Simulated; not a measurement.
# How the valence spectrum of CuI changes with photon energy

Marshite (CuI) (space group F4̄3m, No. 216); a = 6.063 Å. Computed with LDA (a plane-wave cutoff of 420 eV and 8 × 8 × 8 k-points); the density of states was taken on 14 × 14 × 14 k-points. Each shell's density of states is weighted with its atomic cross section and its angular factor (linearly polarised light, analyser at 30°) and broadened (Gaussian of 0.6 eV, Lorentzian of 0.2 eV growing by 0.08 eV per eV of depth).

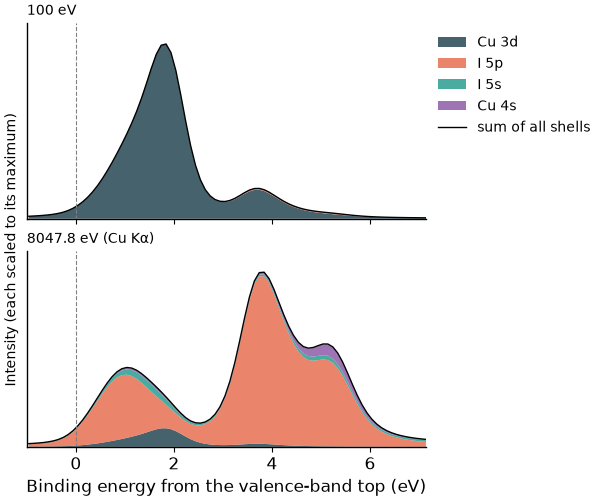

At 100 eV the plotted intensity is almost purely Cu 3d (98 %). At 8047.8 eV the plotted intensity is mostly I 5p (85 %). The share of I 5p grows the most on going to the higher photon energy. Between 100 and 8047.8 eV the cross section per electron falls by a factor of 690000 for Cu 3d and of 1400 for I 5p. Another strong line lies outside the plot: I 5s at 13.4 eV (with 8047.8 eV photons).

Kohn–Sham levels stand in for ionisation energies here, which is an approximation. The run has no spin–orbit coupling, which matters for I.

Cost of the run (SCF, bands and DOS, LDA, CuI, 2 atoms, k-mesh 8×8×8, cutoff 420 eV, dense mesh 14×14×14): 11 s of wall time on 4 threads of Arm Neoverse N1, shared host.
